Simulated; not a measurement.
**Run report: Al16SiH, geometry relaxation (part 1 of 2)**

- system: Al16SiH (slab, 18 atoms in the cell)
- method: DFT PBE+D3(BJ), scalar-relativistic, plane waves, PAW, no spin polarisation

The structure derives from an entry of the Crystallography Open Database. The input holds or restrains some coordinates. Forces given for the steps count only the free coordinates. It belongs to a series of runs on one base structure; here: SiH put at a top Al site. Figures and captions count atoms from 1; the log counts them from 0 in places.

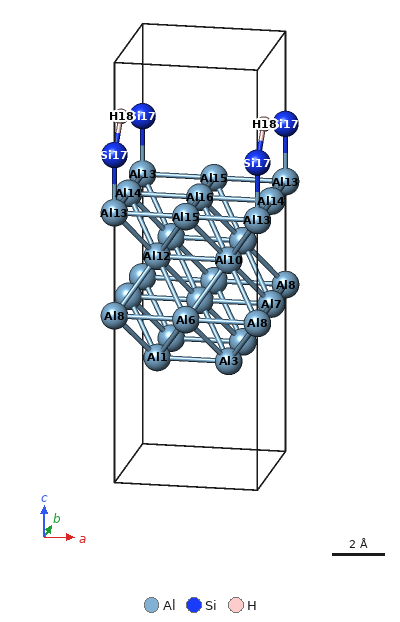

The starting structure (ball-and-stick view of the cell of the calculation, with the vacuum cut short, seen slightly off an axis; atoms are numbered from 1 in the order of the input). An atom can appear more than once, as a periodic image.

Input
```yaml
crystal:
  lattice:
    - [5.6324246406, 0.0, 0.0]
    - [0.0, 5.6324246406, 0.0]
    - [0.0, 0.0, 26.4040884869]
  atoms:
    - { symbol: Al, position: [0.25, 0.25, 0.3219198422] }
    - { symbol: Al, position: [0.25, 0.75, 0.3219198422] }
    - { symbol: Al, position: [0.75, 0.25, 0.3219198422] }
    - { symbol: Al, position: [0.75, 0.75, 0.3219198422] }
    - { symbol: Al, position: [0.5, 0.5, 0.3973385726] }
    - { symbol: Al, position: [0.5, 0.0, 0.3973385726] }
    - { symbol: Al, position: [0.0, 0.5, 0.3973385726] }
    - { symbol: Al, position: [0.0, 0.0, 0.3973385726] }
    - { symbol: Al, position: [0.75, 0.75, 0.4759109565] }
    - { symbol: Al, position: [0.75, 0.25, 0.4759109565] }
    - { symbol: Al, position: [0.25, 0.75, 0.4759109565] }
    - { symbol: Al, position: [0.25, 0.25, 0.4759109565] }
    - { symbol: Al, position: [0.0, 0.0, 0.5540705671] }
    - { symbol: Al, position: [0.0, 0.5, 0.5540705671] }
    - { symbol: Al, position: [0.5, 0.0, 0.5540705671] }
    - { symbol: Al, position: [0.5, 0.5, 0.5540705671] }
    - { symbol: Si, position: [0.0, 0.0, 0.6419357476] }
    - { symbol: H, position: [0.0286214557, 0.0840311241, 0.6960940269] }
basis:
  ecutwfc: 420
kpoints:
  mp_grid: { grid: [5, 5, 1] }
hamiltonian:
  xc: pbe
  dispersion: d3bj
scf:
  occupations: { method: gaussian, width: 0.1 }
output:
  forces: true
  eigenvalues: true
  write_density: true
  write_potential: true
  elf: true
  volumetric_format: npy
relax:
  adjacent_minimum: "off"
  f_tol: 0.03
  max_steps: 70
  constraints: [{ sites: [0, 1, 2, 3, 4, 5, 6, 7] }]
efield:
  axis: 3
  dipole_correction: true
  ramp_width: 0.04
```

Run on 4 threads of Intel Xeon @ 2.50GHz (Skylake/Cascade Lake), 192 GiB of memory available, shared host.

Launch command:
```bash
dft run input.yaml --threads 4 --pin off --max-ram 10240MiB --backend cpu --events-out ev --progress --plain --runs-dir out
```

What the program printed
```
Engine: dft, x86_64-unknown-linux-gnu
Pseudopotentials: kind: paw
Pseudopotential: Al, paw, valence charge 3, recommended cutoff 420 eV (normal), Al.paw
Pseudopotential: Si, paw, valence charge 4, recommended cutoff 420 eV (normal), Si.paw
Pseudopotential: H, paw, valence charge 1, recommended cutoff 420 eV (normal), H.paw
Functional definition: PBE
  parameter kappa = 0.804
  parameter beta = 0.06672455060314922
  exchange = pbe_x(kappa = kappa, mu = beta*pi^2/3)
  correlation = pbe_c(beta = beta)
Crystal: 18 atoms, lattice volume = 837.649 Å³
Basis set: ecut = 420 eV, 16341 PW (Γ), exchange–correlation on 80×80×360 points (8 copies of the dense FFT grid, shifted against one another)
Bands: 45, of which v1, the nominal top of the filled ones, is band 27 counted from 1 (26 counted from 0)
Symmetry: 1 space group operations
Space group: P1 (ITA 1), of the structure as read, at distance tolerance 9.4e-5 Å
k-points: 13 of 25 (time reversal used)
Non-local potential: Al, projectors of the file, l = 0: 2, l = 1: 2, l = 2: 1
Non-local potential: Si, projectors of the file, l = 0: 2, l = 1: 2, l = 2: 2
Non-local potential: H, projectors of the file, l = 0: 2, l = 1: 1
PAW form: soft (Blöchl's): semilocal exchange-correlation on the pseudo side does not see the compensation charge
PAW one-centre angular grid: Al, 110 points (default); XC on 64 Gauss nodes
PAW one-centre angular grid: Si, 110 points (default); XC on 64 Gauss nodes
PAW one-centre angular grid: H, 110 points (default); XC on 64 Gauss nodes
Initial density: superposition of atomic densities (neutral atoms: chi_scale 0, normalization atom), corrected by the library's trained network
Initial wavefunctions: pseudopotential atomic-orbital guess
Functional: x = pbe(κ = 0.804, μ = 0.2195149727645171), c = pbe(β = 0.06672455060314922)
SCF iter   1: F=—  HF=-9250.113567 eV  |F-HF|=—  |Δ(HF+E_count)|=         —  Δρ=1.95e-3  dr2=2.27e-1  ethr=1.77e-3  p=-0.055 e·Å  D=-1.18e-2 V/Å  ΔV_dip=0.31 eV  dr2_dipole=1.18e-1  V_vac-E_F(+/−)=4.44/4.13 eV  ⟨swp⟩=12.9  Hψ=3936  notcnv=0  defer=2
efield: sawtooth ramp at fractional position 0.9890 (placed from the atoms, in the widest stretch of the axis that holds none; the zero of the levels goes with the place), width 0.0400; the density the first Hamiltonian is built on has a dipole p = -0.055 e·Å; the dipole correction subtracts the counter field D = -1.18e-2 V/Å, which shifts the + side's vacuum level by +0.31 eV against the − side's; the planar-averaged density in the ramp window peaks in size at 1.2e-5 e/Å³
preconditioner: auto → LDOS  [metal: Δε(μ)=0.087 eV  Ē_g=6.363 eV  σ=0.100 eV  W_gap=0.42  n_scr=78 (ndim 8)  ℏωp=9.3 eV  f_vac=0.527  D(μ)=7.34/eV (n_scr^D=30)  β→1.0]
SCF iter   2: F=—  HF=-9250.102635 eV  |F-HF|=—  |Δ(HF+E_count)|=   1.09e-2  Δρ=4.57e-4  dr2=1.10e-2  ethr=4.28e-4  p=0.020 e·Å  D=4.26e-3 V/Å  ΔV_dip=-0.11 eV  dr2_dipole=2.31e-3  V_vac-E_F(+/−)=4.17/4.28 eV  ⟨swp⟩=1.0  Hψ=689  notcnv=0  defer=38
SCF iter   3: F=—  HF=-9250.103878 eV  |F-HF|=—  |Δ(HF+E_count)|=   1.24e-3  Δρ=1.95e-4  dr2=9.91e-4  ethr=2.08e-5  p=0.030 e·Å  D=6.49e-3 V/Å  ΔV_dip=-0.17 eV  dr2_dipole=5.91e-5  V_vac-E_F(+/−)=4.10/4.28 eV  ⟨swp⟩=2.0  Hψ=770  notcnv=0  defer=38
SCF iter   4: F=—  HF=-9250.103874 eV  |F-HF|=—  |Δ(HF+E_count)|=   4.01e-6  Δρ=6.46e-5  dr2=1.14e-4  ethr=1.87e-6  p=0.031 e·Å  D=6.72e-3 V/Å  ΔV_dip=-0.18 eV  dr2_dipole=5.74e-7  V_vac-E_F(+/−)=4.09/4.27 eV  ⟨swp⟩=2.0  Hψ=776  notcnv=0  defer=38
iter 5 did not close the SCF: its close was put off for the readings that it lacked (scf_convergence_deferred on its scf_iter line)
SCF iter   5: F=-9250.103864 eV  HF=-9250.103872 eV  |F-HF|=7.47e-6  |Δ(HF+E_count)|=   2.35e-6  Δρ=1.96e-5  dr2=1.44e-5  ethr=2.15e-7  p=0.032 e·Å  D=6.86e-3 V/Å  ΔV_dip=-0.18 eV  dr2_dipole=7.88e-7  V_vac-E_F(+/−)=4.09/4.27 eV  ⟨swp⟩=2.5  Hψ=892  notcnv=0  defer=38
SCF iter   6: F=-9250.103872 eV  HF=-9250.103872 eV  |F-HF|=9.24e-8  |Δ(HF+E_count)|=   4.94e-7  Δρ=8.78e-6  dr2=1.82e-6  ethr=2.72e-8  p=0.032 e·Å  D=6.92e-3 V/Å  ΔV_dip=-0.18 eV  dr2_dipole=5.13e-8  V_vac-E_F(+/−)=4.09/4.27 eV  ⟨swp⟩=29.5  Hψ=6839  notcnv=0
SCF 1 converged in 6 iterations: F = -9250.103872 eV  dr2 = 1.82e-6
  greatest PAW one-centre occupation: 0.679 electrons in one spin orbital (limit 2), on the Si atom at site 16 (counted from 0), in its partial waves of l = 0
relax step   1: F+E_penalty+E_count = -9250.10387230 eV  Δ(F+E_penalty+E_count) = +0.000e0 eV  max|allowed force component| = 7.068e-1 eV/Å  Δτ_max = 0.0000 Å  (6 SCF iters, dr2 threshold 2.25e-5 eV, accepted)
Initial density: handed on by an earlier stage of this run
Initial wavefunctions: those handed on with the density
iter 1 solved again at ethr=4.22e-4 eV; its pass at ethr=3.10e-3 eV (dr2=2.24e-1 eV) is discarded
SCF iter   1: F=—  HF=-9250.484353 eV  |F-HF|=—  |Δ(HF+E_count)|=         —  Δρ=5.35e-3  dr2=2.27e-1  ethr=4.22e-4  p=0.032 e·Å  D=6.92e-3 V/Å  ΔV_dip=-0.18 eV  dr2_dipole=1.14e-4  V_vac-E_F(+/−)=4.08/4.26 eV  ⟨swp⟩=1.3  Hψ=2548  notcnv=0  defer=107
efield: sawtooth ramp at fractional position 0.9890 (handed on by an earlier solve), width 0.0400; the density the first Hamiltonian is built on has a dipole p = 0.032 e·Å; the dipole correction subtracts the counter field D = 6.92e-3 V/Å, which shifts the + side's vacuum level by -0.18 eV against the − side's; the planar-averaged density in the ramp window peaks in size at 3.0e-7 e/Å³
preconditioner: auto → LDOS  [metal: Δε(μ)=0.048 eV  Ē_g=6.368 eV  σ=0.100 eV  W_gap=0.25  n_scr=78 (ndim 8)  ℏωp=9.3 eV  f_vac=0.535  D(μ)=5.43/eV (n_scr^D=8)  β→1.0]
SCF iter   2: F=—  HF=-9250.439322 eV  |F-HF|=—  |Δ(HF+E_count)|=   4.50e-2  Δρ=1.25e-3  dr2=3.83e-2  ethr=4.22e-4  p=0.042 e·Å  D=9.17e-3 V/Å  ΔV_dip=-0.24 eV  dr2_dipole=8.61e-4  V_vac-E_F(+/−)=3.99/4.23 eV  ⟨swp⟩=2.0  Hψ=866  notcnv=0  defer=107
SCF iter   3: F=—  HF=-9250.433705 eV  |F-HF|=—  |Δ(HF+E_count)|=   5.62e-3  Δρ=3.78e-4  dr2=4.73e-3  ethr=7.22e-5  p=0.026 e·Å  D=5.64e-3 V/Å  ΔV_dip=-0.15 eV  dr2_dipole=1.66e-4  V_vac-E_F(+/−)=4.09/4.24 eV  ⟨swp⟩=2.0  Hψ=769  notcnv=0  defer=107
SCF iter   4: F=—  HF=-9250.433845 eV  |F-HF|=—  |Δ(HF+E_count)|=   1.40e-4  Δρ=8.50e-5  dr2=9.95e-5  ethr=8.92e-6  p=0.025 e·Å  D=5.32e-3 V/Å  ΔV_dip=-0.14 eV  dr2_dipole=1.77e-6  V_vac-E_F(+/−)=4.09/4.23 eV  ⟨swp⟩=2.0  Hψ=891  notcnv=0  defer=118
SCF iter   5: F=-9250.433869 eV  HF=-9250.433872 eV  |F-HF|=3.10e-6  |Δ(HF+E_count)|=   2.72e-5  Δρ=2.88e-5  dr2=1.69e-5  ethr=5.89e-8  p=0.024 e·Å  D=5.15e-3 V/Å  ΔV_dip=-0.14 eV  dr2_dipole=6.17e-7  V_vac-E_F(+/−)=4.10/4.23 eV  ⟨swp⟩=30.6  Hψ=7721  notcnv=0
SCF 2 converged in 5 iterations: F = -9250.433869 eV  dr2 = 1.69e-5
  greatest PAW one-centre occupation: 0.672 electrons in one spin orbital (limit 2), on the Si atom at site 16 (counted from 0), in its partial waves of l = 0
relax step   2: F+E_penalty+E_count = -9250.43386875 eV  Δ(F+E_penalty+E_count) = -3.300e-1 eV  max|allowed force component| = 4.135e-1 eV/Å  Δτ_max = 0.1984 Å  (5 SCF iters, dr2 threshold 3.12e-5 eV, accepted)
[... from here on the SCF iterations and repeated set-up lines of each step are left out, up to the last step ...]
SCF 3 converged in 6 iterations: F = -9250.675463 eV  dr2 = 9.90e-7
relax step   3: F+E_penalty+E_count = -9250.67546294 eV  Δ(F+E_penalty+E_count) = -2.416e-1 eV  max|allowed force component| = 3.840e-1 eV/Å  Δτ_max = 0.1953 Å  (6 SCF iters, dr2 threshold 1.07e-5 eV, accepted)
SCF 4 converged in 5 iterations: F = -9250.853172 eV  dr2 = 3.10e-5
relax step   4: F+E_penalty+E_count = -9250.85317191 eV  Δ(F+E_penalty+E_count) = -1.777e-1 eV  max|allowed force component| = 4.199e-1 eV/Å  Δτ_max = 0.1977 Å  (5 SCF iters, dr2 threshold 5.05e-5 eV, accepted)
SCF 5 converged in 5 iterations: F = -9251.031764 eV  dr2 = 3.07e-5
relax step   5: F+E_penalty+E_count = -9251.03176394 eV  Δ(F+E_penalty+E_count) = -1.786e-1 eV  max|allowed force component| = 4.439e-1 eV/Å  Δτ_max = 0.1966 Å  (5 SCF iters, dr2 threshold 1.00e-4 eV, accepted)
SCF 6 converged in 5 iterations: F = -9251.207225 eV  dr2 = 2.54e-5
relax step   6: F+E_penalty+E_count = -9251.20722499 eV  Δ(F+E_penalty+E_count) = -1.755e-1 eV  max|allowed force component| = 4.906e-1 eV/Å  Δτ_max = 0.1997 Å  (5 SCF iters, dr2 threshold 1.00e-4 eV, accepted)
SCF 7 converged in 6 iterations: F = -9251.418857 eV  dr2 = 8.06e-7
relax step   7: F+E_penalty+E_count = -9251.41885704 eV  Δ(F+E_penalty+E_count) = -2.116e-1 eV  max|allowed force component| = 5.309e-1 eV/Å  Δτ_max = 0.1963 Å  (6 SCF iters, dr2 threshold 1.00e-4 eV, accepted)
SCF 8 converged in 6 iterations: F = -9251.588054 eV  dr2 = 9.87e-7
relax step   8: F+E_penalty+E_count = -9251.58805355 eV  Δ(F+E_penalty+E_count) = -1.692e-1 eV  max|allowed force component| = 3.484e-1 eV/Å  Δτ_max = 0.1952 Å  (6 SCF iters, dr2 threshold 1.00e-4 eV, accepted)
SCF 9 converged in 5 iterations: F = -9251.762865 eV  dr2 = 6.70e-6
relax step   9: F+E_penalty+E_count = -9251.76286471 eV  Δ(F+E_penalty+E_count) = -1.748e-1 eV  max|allowed force component| = 3.276e-1 eV/Å  Δτ_max = 0.1953 Å  (5 SCF iters, dr2 threshold 5.23e-5 eV, accepted)
SCF 10 converged in 5 iterations: F = -9251.890050 eV  dr2 = 2.17e-6
relax step  10: F+E_penalty+E_count = -9251.89005026 eV  Δ(F+E_penalty+E_count) = -1.272e-1 eV  max|allowed force component| = 2.920e-1 eV/Å  Δτ_max = 0.1951 Å  (5 SCF iters, dr2 threshold 4.62e-5 eV, accepted)
SCF 11 converged in 5 iterations: F = -9252.006216 eV  dr2 = 1.46e-6
relax step  11: F+E_penalty+E_count = -9252.00621648 eV  Δ(F+E_penalty+E_count) = -1.162e-1 eV  max|allowed force component| = 2.920e-1 eV/Å  Δτ_max = 0.1951 Å  (5 SCF iters, dr2 threshold 6.77e-5 eV, accepted)
SCF 12 converged in 5 iterations: F = -9252.130626 eV  dr2 = 2.05e-6
relax step  12: F+E_penalty+E_count = -9252.13062622 eV  Δ(F+E_penalty+E_count) = -1.244e-1 eV  max|allowed force component| = 3.119e-1 eV/Å  Δτ_max = 0.1952 Å  (5 SCF iters, dr2 threshold 6.78e-5 eV, accepted)
SCF 13 converged in 5 iterations: F = -9252.237532 eV  dr2 = 2.93e-6
relax step  13: F+E_penalty+E_count = -9252.23753207 eV  Δ(F+E_penalty+E_count) = -1.069e-1 eV  max|allowed force component| = 3.120e-1 eV/Å  Δτ_max = 0.1950 Å  (5 SCF iters, dr2 threshold 9.73e-5 eV, accepted)
SCF 14 converged in 5 iterations: F = -9252.310279 eV  dr2 = 1.49e-6
relax step  14: F+E_penalty+E_count = -9252.31027903 eV  Δ(F+E_penalty+E_count) = -7.275e-2 eV  max|allowed force component| = 2.547e-1 eV/Å  Δτ_max = 0.2000 Å  (5 SCF iters, dr2 threshold 9.73e-5 eV, accepted)
SCF 15 converged in 5 iterations: F = -9252.368620 eV  dr2 = 1.58e-6
relax step  15: F+E_penalty+E_count = -9252.36862041 eV  Δ(F+E_penalty+E_count) = -5.834e-2 eV  max|allowed force component| = 1.927e-1 eV/Å  Δτ_max = 0.2000 Å  (5 SCF iters, dr2 threshold 4.32e-5 eV, accepted)
SCF 16 converged in 5 iterations: F = -9252.409057 eV  dr2 = 6.88e-7
relax step  16: F+E_penalty+E_count = -9252.40905719 eV  Δ(F+E_penalty+E_count) = -4.044e-2 eV  max|allowed force component| = 1.101e-1 eV/Å  Δτ_max = 0.1976 Å  (5 SCF iters, dr2 threshold 2.13e-5 eV, accepted)
SCF 17 converged in 5 iterations: F = -9252.437302 eV  dr2 = 2.26e-6
relax step  17: F+E_penalty+E_count = -9252.43730230 eV  Δ(F+E_penalty+E_count) = -2.825e-2 eV  max|allowed force component| = 7.389e-2 eV/Å  Δτ_max = 0.2000 Å  (5 SCF iters, dr2 threshold 3.95e-6 eV, accepted)
SCF 18 converged in 6 iterations: F = -9252.449120 eV  dr2 = 1.30e-7
relax step  18: F+E_penalty+E_count = -9252.44911955 eV  Δ(F+E_penalty+E_count) = -1.182e-2 eV  max|allowed force component| = 7.565e-2 eV/Å  Δτ_max = 0.2000 Å  (6 SCF iters, dr2 threshold 1.78e-6 eV, accepted)
SCF 19 converged in 4 iterations: F = -9252.451965 eV  dr2 = 2.20e-6
relax step  19: F+E_penalty+E_count = -9252.45196475 eV  Δ(F+E_penalty+E_count) = -2.845e-3 eV  max|allowed force component| = 3.604e-3 eV/Å  Δτ_max = 0.0510 Å  (4 SCF iters, dr2 threshold 2.58e-6 eV, accepted)
iter 1 solved again at ethr=4.17e-9 eV; its pass at ethr=3.10e-3 eV (dr2=2.21e-6 eV) is discarded
SCF iter   1: F=—  HF=-9252.451290 eV  |F-HF|=—  |Δ(HF+E_count)|=         —  Δρ=1.29e-5  dr2=2.21e-6  ethr=4.17e-9  p=0.007 e·Å  D=1.54e-3 V/Å  ΔV_dip=-0.04 eV  dr2_dipole=7.48e-9  V_vac-E_F(+/−)=4.26/4.30 eV  ⟨swp⟩=1.0  Hψ=1482  notcnv=0
efield: sawtooth ramp at fractional position 0.9890 (handed on by an earlier solve), width 0.0400; the density the first Hamiltonian is built on has a dipole p = 0.007 e·Å; the dipole correction subtracts the counter field D = 1.54e-3 V/Å, which shifts the + side's vacuum level by -0.04 eV against the − side's; the planar-averaged density in the ramp window peaks in size at 3.9e-7 e/Å³
preconditioner: auto → LDOS  [insulator: Δε(μ)=0.118 eV  Ē_g=6.576 eV  σ=0.100 eV  W_gap=0.56  n_scr=78 (ndim 8)  ℏωp=9.3 eV  f_vac=0.553  D(μ)=5.36/eV (n_scr^D=8)  ε∞_Penn≈3.0  β→1.0]
SCF iter   2: F=—  HF=-9252.451966 eV  |F-HF|=—  |Δ(HF+E_count)|=   6.76e-4  Δρ=6.55e-6  dr2=1.10e-6  ethr=4.17e-9  p=0.007 e·Å  D=1.53e-3 V/Å  ΔV_dip=-0.04 eV  dr2_dipole=8.56e-9  V_vac-E_F(+/−)=4.26/4.30 eV  ⟨swp⟩=2.0  Hψ=809  notcnv=0
SCF iter   3: F=-9252.451966 eV  HF=-9252.451966 eV  |F-HF|=7.12e-8  |Δ(HF+E_count)|=   8.40e-8  Δρ=1.75e-6  dr2=5.04e-8  ethr=1.89e-10  p=0.007 e·Å  D=1.53e-3 V/Å  ΔV_dip=-0.04 eV  dr2_dipole=8.22e-10  V_vac-E_F(+/−)=4.26/4.30 eV  ⟨swp⟩=14.5  Hψ=4661  notcnv=0
SCF 20 converged in 3 iterations: F = -9252.451966 eV  dr2 = 5.04e-8
relax step  20: F+E_penalty+E_count = -9252.45196570 eV  Δ(F+E_penalty+E_count) = -9.424e-7 eV  max|allowed force component| = 3.445e-3 eV/Å  Δτ_max = 0.0000 Å  (3 SCF iters, accepted)
```

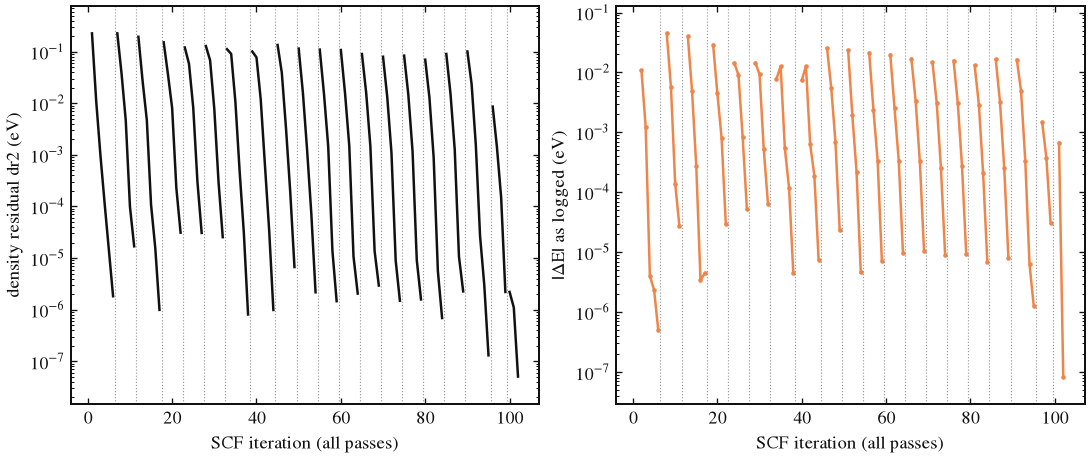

Convergence of the self-consistent field: density residual dr2 and size of the energy change against the SCF iteration. The dotted lines part the SCF passes of the relaxation: geometry steps, rejected trials and re-solves on a re-selected basis. The 20 passes take 3 to 6 iterations each, 102 in all.

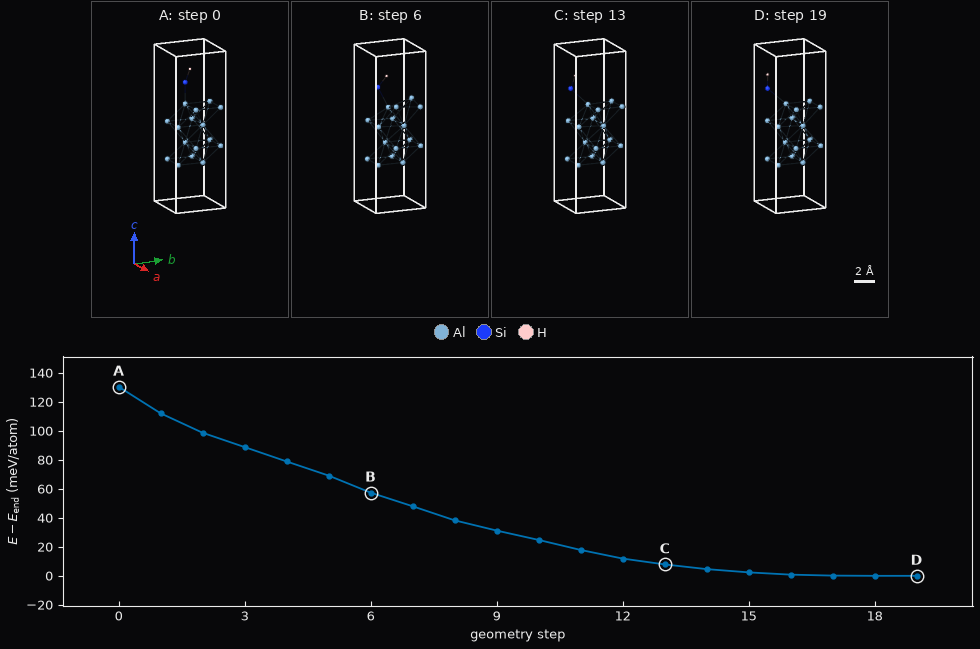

Frames of the restrained relaxation (ball-and-stick view of the cell of the calculation, with the vacuum cut short (origin shifted), seen slightly off an axis) above the curves, on which the letters mark them (the first geometry is step 0 here and step 1 in the log).

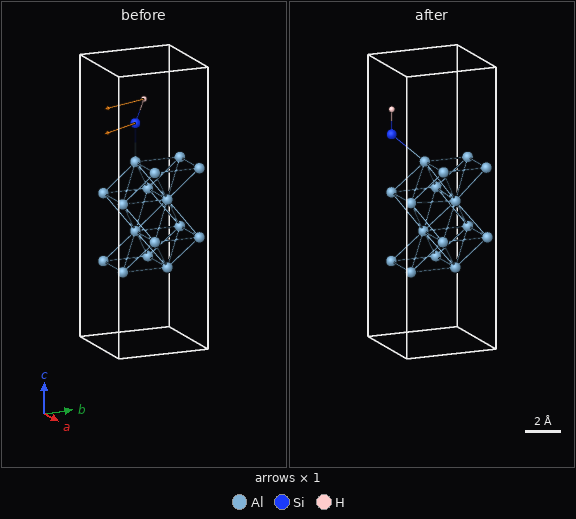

Before (left) and after (right) the restrained relaxation, at one scale (ball-and-stick view of the cell of the calculation, with the vacuum cut short (origin shifted), seen slightly off an axis). The orange arrows give the displacements, at true length. The largest move is that of H18, 2.55 Å. By element the largest moves are H 2.55 Å, Si 2.15 Å, Al 0.09 Å. The cell stays as it was. Among the contacts that change: Al16–Si17 4.609 → 2.515 Å, Al14–Si17 3.649 → 2.514 Å, Al13–Si17 2.320 → 2.513 Å, Al13–Al14 2.816 → 2.922 Å. New bonds form: Al14–Si17 (3.65 → 2.51 Å), Al15–Si17 (3.65 → 2.51 Å), Al16–Si17 (4.61 → 2.52 Å). Among the angles that change: Al13–Si17–H18 160.7° → 124.5°. After 19 geometry steps the energy has fallen by 130 meV per atom. Largest force component: 0.71 eV/Å at the start, 0.0034 eV/Å at the end. (Atoms are counted from 1 in the order of the input.)
